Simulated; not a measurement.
## Si2NH4 (charge +1): single-point calculation

- system: Si2NH4, charge +1, SMILES N1[SiH+][SiH2]1
- method: RKS PBE0-D4/def2-TZVPP

The geometry is a minimum found at another level. The geometry comes from this level: PBE0-D4/def2-TZVP.

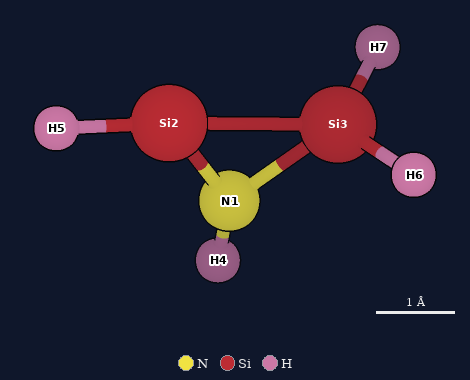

The input geometry (ball-and-stick view, seen at a tilt; atoms are numbered from 1 in the order of the input). Bond lengths as drawn: H–N 1.01 Å, H–Si 1.47 to 1.48 Å, N–Si 1.66 to 1.78 Å and Si–Si 2.24 Å.

### Input file
```yaml
crystal:
  periodic: [false, false, false]
  atoms:
    - {symbol: N, position_ang: [-0.665133, -0.401342, -0.388334]}
    - {symbol: Si, position_ang: [0.315355, 0.758962, -1.054148]}
    - {symbol: Si, position_ang: [0.400865, -0.114097, 1.009167]}
    - {symbol: H, position_ang: [-1.457454, -1.002200, -0.583601]}
    - {symbol: H, position_ang: [0.178849, 1.275137, -2.437145]}
    - {symbol: H, position_ang: [-0.168029, 0.638802, 2.138990]}
    - {symbol: H, position_ang: [1.395537, -1.155273, 1.315072]}
basis:
  gaussian: {orbitals: def2-TZVPP}
total_charge: 1
hamiltonian: {xc: pbe0, dispersion: d4}
output: {orbitals: {seedname: orbitals}}
```

Run on 2 threads of Arm Neoverse V2, 23 GiB of memory available, shared host.

Command:
```bash
dft run in.yaml --threads 2 --pin off --events-out ev --progress --plain --max-ram 4352MiB
```

### Output
```
Functional definition: PBE0
  name "PBE0"
  cite "Adamo & Barone, J. Chem. Phys. 110, 6158 (1999) doi:10.1063/1.478522"
  cite "Perdew, Burke & Ernzerhof, Phys. Rev. Lett. 77, 3865 (1996) doi:10.1103/PhysRevLett.77.3865"
  parent pbe
  parameter a = 0.25
  parameter kappa = 0.804
  parameter beta = 0.06672455060314922
  exchange = (1 - a)*pbe_x(kappa = kappa, mu = beta*pi^2/3) + a*exact_x
  correlation = pbe_c(beta = beta)
973 factors; their error is unknown
mean field evaluation 1: about -17277.7553 eV, gradient 9.3e1 eV
mean field evaluation 2: about -17210.5360 eV, gradient 1.6e2 eV
mean field evaluation 4: about -17294.5250 eV, gradient 1.1e1 eV
mean field evaluation 8: about -17294.8909 eV, gradient 2.4e-1 eV
mean field evaluation 16: about -17294.9264 eV, gradient 2.0e-5 eV
mean field -17294.92635437 eV, -635.5768206009 hartree, gradient 2.0e-5 eV, S^2 0.000000; 0 other end points of the search recorded, 0 dependent functions left out
reference -17294.92638635 eV, -635.5768217760 hartree; 19, 19 occupied and 152, 152 virtual orbitals, 973 factors
Total energy: -17295.03273049 eV, -635.5807298511 hartree
```

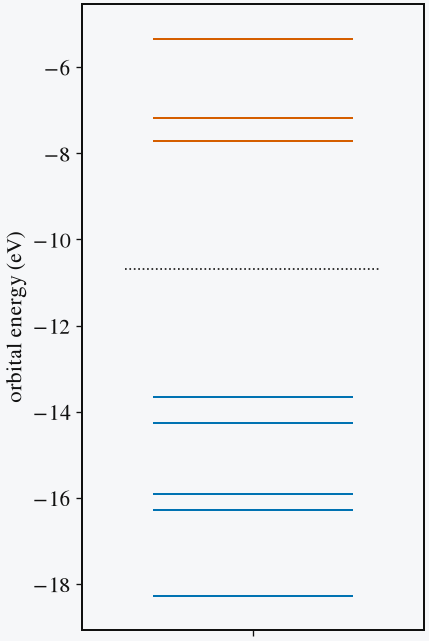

Orbital energies near the frontier; the dotted line parts filled from empty levels, and levels within 0.02 eV of each other stand side by side. Highest filled −13.65 eV, lowest empty −7.71 eV, 5.94 eV apart.

### Results in brief

```csv
quantity,value
outcome,converged
total energy,−17295.0327 eV
mean-field energy,−17294.9264 eV
dispersion energy,−0.1063 eV
SCF solution under orbital rotations,stable
HOMO,−13.65 eV
LUMO,−7.71 eV
wall time,1.9 s (CPU time 3.6 s)
peak memory,0.33 GiB
```
